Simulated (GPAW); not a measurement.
# Bands by layer and vacuum level of bilayer GeS2, part 4 of 4

How far below the vacuum do the levels of bilayer GeS2 lie, and where along the normal do they sit?

GPAW 26.7.0; DFT, PBEsol, PAW datasets of GPAW, plane waves, scalar-relativistic.

So far, gap on the k-mesh (eV): step 2 (the crystal that the slab is cut from) 1.04.

## 5. Constant-energy maps

Analysers record intensity over the zone at fixed energy, so the same weights are taken on a square grid of wave vectors.

Input file run.py:

```python
import json
import numpy as np
from ase import Atoms
from ase.parallel import paropen
from gpaw import GPAW, PW, FermiDirac, Mixer, MixerDif, setup_paths

setup_paths.insert(0, '.')
atoms = Atoms(['S', 'Ge', 'S', 'S', 'Ge', 'S'],
              cell=[[3.48735, 0.0, 0.0], [0.0, 3.48735, 0.0], [0.0, 0.0, 23.500185]],
              scaled_positions=[[0.5, 0.0, 0.681463], [0.5, 0.5, 0.621077], [0.0, 0.5, 0.560609], [0.5, 0.0, 0.439391], [0.0, 0.0, 0.378923], [-0.0, 0.5, 0.318537]],
              pbc=(True, True, True))
params = dict(mode=PW(420),
              xc='PBEsol',
              kpts={'size': (8, 8, 1), 'gamma': True},
              occupations=FermiDirac(0.02),
              nbands=-9,
              maxiter=200,
              txt='gs.txt',
              mixer=Mixer(0.05, 8, 80))
atoms.calc = calc = GPAW(**params)
atoms.get_potential_energy()
ef = calc.get_fermi_level()
nk, ns = len(calc.get_ibz_k_points()), calc.get_number_of_spins()
out = dict(free=atoms.get_potential_energy(force_consistent=True), ef=ef, nel=calc.get_number_of_electrons(), cell=atoms.cell[:], frac=atoms.get_scaled_positions(wrap=False),
           eig=[[calc.get_eigenvalues(k, s) for k in range(nk)] for s in range(ns)], forces=atoms.get_forces(apply_constraint=False))
out['v'] = calc.get_electrostatic_potential().mean(axis=(0, 1))
kpts = [[0.380033, 0.380033, 0.0], [0.442029, 0.380033, 0.0], [-0.495974, 0.380033, 0.0], [-0.433977, 0.380033, 0.0], ..., [0.0, 0.0, 0.0]]  # list cut here
bands = calc.fixed_density(kpts=kpts, symmetry='off', txt='bands.txt', convergence={'bands': -2})
out['band_e'] = [[bands.get_eigenvalues(k, s) for k in range(len(kpts))] for s in range(ns)]
bands.write('bands.gpw', mode='all')
with paropen('out.json', 'w') as f:
    json.dump(out, f, default=lambda a: a.tolist())
```

Started as:

```console
> gpaw-setup -f PBEsol S > setup.log
> gpaw-setup -f PBEsol Ge > setup.log
> OMP_NUM_THREADS=1 mpirun -n 4 gpaw python run.py > run.log
```

What it wrote:

```text
__  _  _
 | _ |_)|_||  |
 |__||  | ||/\| - 26.7.0

units:  Angstrom and eV
cores:  4
OpenMP: True

Versions:

Paths:

Git-hashes:

OMP_NUM_THREADS: 1

Environment variables:
  GPAW_CPUPY:          False
  GPAW_DEBUG:          False
  GPAW_MPI_BACKEND:    cgpaw
  GPAW_MPI_OPTIONS:    None
  GPAW_NO_C_EXTENSION: False
  GPAW_NO_GPU_MPI:     False
  GPAW_TRACE:          False
  GPAW_USE_GPUS:       False

Input parameters:
  mode=PW(ecut=420.0),
  kpts=MonkhorstPack(size=(8, 8, 1), gamma=True),
  maxiter=200,
  mixer=Pulay(name='pulay', nmaxold=8, beta=0.05, weight=80, sigma=0.015, g_ss=None),
  nbands=-9,
  occupations=Occupations(name='fermi-dirac', width=0.02, fixmagmom=False),
  xc=XC(name='PBEsol')

Diagonalizing LCAO Hamiltonian
Converting LCAO to pw mode
   .--------.
  /|        |
 * |        |
 | |        |
 | |        |
 | |        |
 | |        |
 | |        |
 | |        |
 | |        |
 | |        |
 | |  S     |
 | |   Ge   |
 | |        |
 |S|        |
 | |        |
 | |        |
 | |        |
 | |  S     |
 | |        |
 Ge|        |
 |S|        |
 | |        |
 | |        |
 | |        |
 | |        |
 | |        |
 | |        |
 | |        |
 | .--------.
 |/        /
 *--------*

Atoms  # Å, Bohr magnetons
|   | symbol |        x |        y |         z |    initial magnetic moments |
|---|--------|----------|----------|-----------|-----------------------------|
| 0 |      S | 1.743675 | 0.000000 | 16.014507 | ( 0.0000,  0.0000,  0.0000) |
| 1 |     Ge | 1.743675 | 1.743675 | 14.595424 | ( 0.0000,  0.0000,  0.0000) |
| 2 |      S | 0.000000 | 1.743675 | 13.174415 | ( 0.0000,  0.0000,  0.0000) |
| 3 |      S | 1.743675 | 0.000000 | 10.325770 | ( 0.0000,  0.0000,  0.0000) |
| 4 |     Ge | 0.000000 | 0.000000 |  8.904761 | ( 0.0000,  0.0000,  0.0000) |
| 5 |      S | 0.000000 | 1.743675 |  7.485678 | ( 0.0000,  0.0000,  0.0000) |

Unit cell  # Å
| periodic |        x |        y |         z |   lengths |    angles |
|----------|----------|----------|-----------|-----------|-----------|
|      yes | 3.487350 | 0.000000 |  0.000000 |  3.487350 | 90.000000 |
|      yes | 0.000000 | 3.487350 |  0.000000 |  3.487350 | 90.000000 |
|      yes | 0.000000 | 0.000000 | 23.500185 | 23.500185 | 90.000000 |

Number of symmetries: 4
Symmetry operations  # r_c * U_cc + t_c -> r_c
|   | kind |            matrix            |
|---|------|------------------------------|
| 0 |  E   |  1, 0, 0,  0, 1, 0,  0, 0, 1 |
| 1 |  σ   |  1, 0, 0,  0,-1, 0,  0, 0, 1 |
| 2 |  σ   | -1, 0, 0,  0, 1, 0,  0, 0, 1 |
| 3 |  C2  | -1, 0, 0,  0,-1, 0,  0, 0, 1 |

BZ-sampling:
  Number of BZ points: 64
  Number of IBZ points: 25

  Monkhorst-Pack size: [8, 8, 1]
  Monkhorst-Pack shift: [0.0625, 0.0625, 0.0]

K-points  # in reciprocal-cell coordinates
|     |                                coordinates |     weight |
|-----|--------------------------------------------|------------|
|   0 | (  0.00000000,   0.00000000,   0.00000000) | 0.01562500 |
|   1 | (  0.00000000,   0.12500000,   0.00000000) | 0.03125000 |
|   2 | (  0.00000000,   0.25000000,   0.00000000) | 0.03125000 |
|   3 | (  0.00000000,   0.37500000,   0.00000000) | 0.03125000 |
|   4 | (  0.00000000,   0.50000000,   0.00000000) | 0.01562500 |
|   5 | (  0.12500000,   0.00000000,   0.00000000) | 0.03125000 |
|   6 | (  0.12500000,   0.12500000,   0.00000000) | 0.06250000 |
|   7 | (  0.12500000,   0.25000000,   0.00000000) | 0.06250000 |
|   8 | (  0.12500000,   0.37500000,   0.00000000) | 0.06250000 |
|   9 | (  0.12500000,   0.50000000,   0.00000000) | 0.03125000 |
| ... |                                            |            |
|  24 | (  0.50000000,   0.50000000,   0.00000000) | 0.01562500 |

Plane wave coefficients: 5656
Cutoff: 420.0 eV

Spin-components: 1 (collinear spins)
Bands:           25
Projectors:      30
Spin-degeneracy: 2
Datatype:        complex128

  Storage: CPU
  Wave functions: 55_390_000 bytes (13_847_500 per core)
  Projectors: 55_390_000 bytes (13_847_500 per core)

Parallelization:
  kpt:    4
  domain: 1
  band:   1

Density:
  Valence electrons: 32.0
  Components: 1
  Grid points: [ 18  18 112]
  Charge: 0.0  # |e|

Potential:
  Grid points: [ 18  18 112]

species:
  S:
    name:    Sulfur
    Z:       16.0
    valence: 6
    core:    10
    charge:  0.0  # [|e|]
    compensation charges:
      type: gauss
      rc: 0.24  # [Å]
      lmax: 2
    cutoffs:
      filter: 1.77  # [Å]
      core: 1.66  # [Å]
    projectors
    | kind |    occ | energy [eV] | rcut [Å] |
    |------|--------|-------------|----------|
    |   3s |  2.000 |     -17.192 |    0.974 |
    |   3p |  4.000 |      -6.978 |    0.979 |
    |    s |        |      10.020 |    0.974 |
    |    p |        |      20.234 |    0.979 |
    |    d |        |       0.000 |    0.900 |

    Using partial waves for S as LCAO basis

  Ge:
    name:    Germanium
    Z:       32.0
    valence: 4
    core:    28
    charge:  0.0  # [|e|]
    compensation charges:
      type: gauss
      rc: 0.32  # [Å]
      lmax: 2
    cutoffs:
      filter: 1.77  # [Å]
      core: 3.42  # [Å]
    projectors
    | kind |    occ | energy [eV] | rcut [Å] |
    |------|--------|-------------|----------|
    |   4s |  2.000 |     -11.738 |    1.005 |
    |   4p |  2.000 |      -3.898 |    1.005 |
    |    s |        |      15.473 |    1.005 |
    |    p |        |      23.314 |    1.005 |
    |    d |        |       0.000 |    1.005 |

    Using partial waves for Ge as LCAO basis

Reference energy: -157472.317195  # eV

eigensolver:
  PPCG
  Converge bands: occupied
  niter=2

density mixing:
  Pulay-Mixer
  Linear mixing parameters: 0.05
  Old densities: 8
  Fourier metric: weight=80, sigma=0.015

occupation numbers:
  Fermi-Dirac:
    width: 0.0200  # eV

poisson solver:
  ecut: 3360.0  # eV

xc functional:
  name: PBEsol with 2 nearest neighbor stencil

Initialization done in: 3.801 s

convergence criteria:
- Maximum [total energy] change in last 3 cyles: 0.0005 eV / valence electron
- Maximum integral of absolute [dens]ity change: 0.0001 electrons / valence electron
- Maximum integral of absolute [eigenst]ate change: 4e-08 eV^2 / valence electron
maximum number of iterations: 200

SCF iterations
|iter     |     time |      energy | eigst |  dens |
|---------|----------|-------------|-------|-------|
|iter:   1|       0s |  -29.837724 | -0.10 |       |
|iter:   2|       2s |  -29.701755 | -1.68 | -0.94 |
|iter:   3|       5s |  -29.074326 | -1.84 | -0.97 |
|iter:   4|       7s |  -29.032306 | -2.66 | -1.26 |
|iter:   5|      10s |  -28.993674 | -2.29 | -1.39 |
|iter:   6|      12s |  -29.004572 | -2.98 | -1.79 |
|iter:   7|      15s |  -28.983099 | -3.15 | -1.88 |
|iter:   8|      17s |  -28.983046 | -4.35 | -2.61 |
|iter:   9|      20s |  -28.982932c| -5.42 | -2.79 |
|iter:  10|      22s |  -28.982898c| -5.36 | -2.89 |
|iter:  11|      24s |  -28.982893c| -6.37 | -3.50 |
|iter:  12|      27s |  -28.982894c| -7.11 | -3.65 |
|iter:  13|      29s |  -28.982894c| -7.20 | -3.77 |
|iter:  14|      30s |  -28.982894c| -7.73c| -4.20c|

Converged in 14 steps
SCF loop duration: 32.759 s (2.340 s/step)
Energy contributions relative to reference atoms: (reference = -157472.317195)

Energy contributions:
  Kinetic:          40.906482
  Coulomb:         -39.232198
  Zero:              0.179956
  External:          0.000000
  Xc:              -30.837133
  Entropy:          -0.000000
  Spinorbit:         0.000000
  ----------------------------
  Free energy:     -28.982894
  Extrapolated:    -28.982894

dipole moment: (-33.722848, -33.722848, 0.001475)  # |e|*Ang

Fermi level: -0.470
Eigenvalues  # (at kpt = [0.000, 0.000, 0.000])
| band index |      eig [eV] | occ [0-2] |
|------------|---------------|-----------|
|          0 |       -15.826 |     2.000 |
|        ... |               |           |
|          8 |        -4.147 |     2.000 |
|          9 |        -4.098 |     2.000 |
|         10 |        -3.582 |     2.000 |
|         11 |        -2.752 |     2.000 |
|         12 |        -1.591 |     2.000 |
|         13 |        -1.465 |     2.000 |
|         14 |        -1.404 |     2.000 |
|         15 |        -1.317 |     2.000 |
|         16 |         0.178 |     0.000 |
|         17 |         0.688 |     0.000 |
|         18 |         0.811 |     0.000 |
|         19 |         0.933 |     0.000 |
|         20 |         4.124 |     0.000 |
|         21 |         4.207 |     0.000 |
|         22 |         4.543 |     0.000 |
|         23 |         4.699 |     0.000 |
|         24 |         4.894 |     0.000 |

Gap: 1.189 eV
Transition (v -> c):
  (s=0, k=4, n=15, [0.00, 0.50, 0.00]) -> (s=0, k=0, n=16, [0.00, 0.00, 0.00])
Direct/indirect transitions are different
Direct gap: 1.495 eV
Transition at: (s=0, k=0, n=15, [0.00, 0.00, 0.00])

Forces  # eV/Ang
|       x |       y |        z |
|---------|---------|----------|
| 0.00000 | 0.00000 | -0.01809 |  # S    0
| 0.00000 | 0.00000 | -0.00826 |  # Ge   1
| 0.00000 | 0.00000 |  0.00397 |  # S    2
| 0.00000 | 0.00000 | -0.00412 |  # S    3
| 0.00000 | 0.00000 |  0.00826 |  # Ge   4
| 0.00000 | 0.00000 |  0.01813 |  # S    5

Force computation time: 0.403  # s

timing:  # [seconds]
  Total:  589.385  # ━━━━━━━━━━━━━━━━━━━━━━━━━━━━━━━━━━━━━━━━━━━━━━━━━━━━━━━━
  Init:     2.938  # ╸
  SCF:     32.759  # ━━━
  Forces:   0.403  #

Max RSS: 369.715  # MiB
```

Elapsed: 9.9 min, on 4 MPI ranks of Intel Xeon Platinum 8259CL at 2.50GHz (Skylake/Cascade Lake), shared host; 39 min of CPU time.

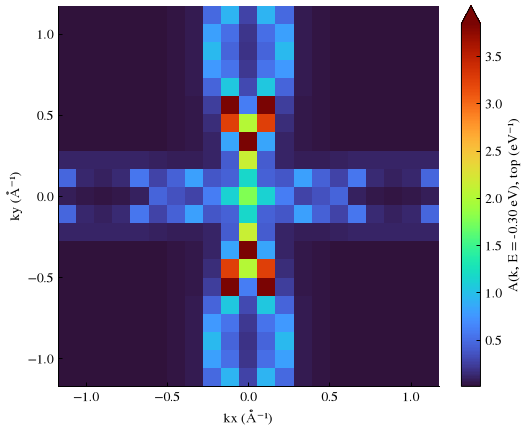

A(k, E = -0.30 eV), top over kx and ky. Zero: valence-band maximum; centre [0, 0, 0]; axes [1, 0, 0], [0, 1, 0].

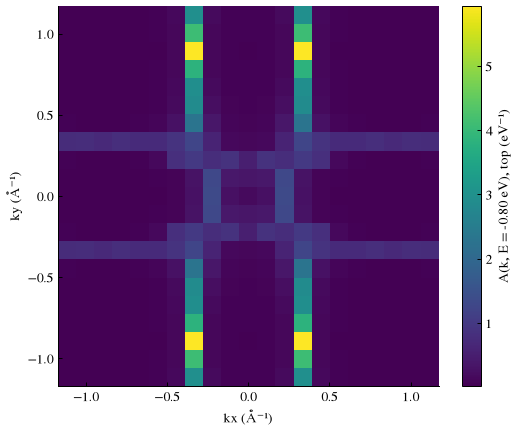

A(k, E = -0.80 eV), top over kx and ky. Zero: valence-band maximum; centre [0, 0, 0]; axes [1, 0, 0], [0, 1, 0].

Levels are drawn here with a half width of 0.05 eV, so heights of A(k,E) don't compare between steps with other widths.

In the map at -0.30 eV the intensity peaks 0.34 Å⁻¹ from the map's centre (the map runs past the first zone), and 3 % of the points pass 30 % of that peak; the grid step of 0.11 Å⁻¹ is coarse against sharp contours.

## 6. What came out

```json
{
 "ionisation potential": "5.65 eV",
 "electron affinity (Kohn–Sham)": "4.46 eV"
}
```

The valence top of bilayer GeS2 lies 5.65 eV below the vacuum and the lowest empty level 4.46 eV. The gap on the path is indirect, from a point between Γ and X to Γ. The scalar-relativistic gap is 0.15 eV wider than in the crystal as given, the usual direction, since the bands that disperse along the stacking narrow in few sheets; relaxation of the sheet may add to it. The structure comes from a computed Materials Project entry, not from a measurement. The in-plane lattice is the parent's, not this functional's own, and band edges are sensitive to such strain. The affinity uses the Kohn–Sham gap, which is too small, so the true affinity is lower and the true ionisation potential usually higher.

[Logs are printed without paths, hosts, clocks, repeated set-up lines and the standing remarks that a program may print on its own settings, such as how far it seeks lower states.]

[Hosts, paths, dates, database ids (printed as entryN), source tags and the programs' standing remarks are cut or masked in the printed files.]

[Maps of the electrostatic potential energy from the unnamed code leave out the sawtooth potential of an applied field or a dipole correction, so their vacuum need not be flat; work functions include it.]
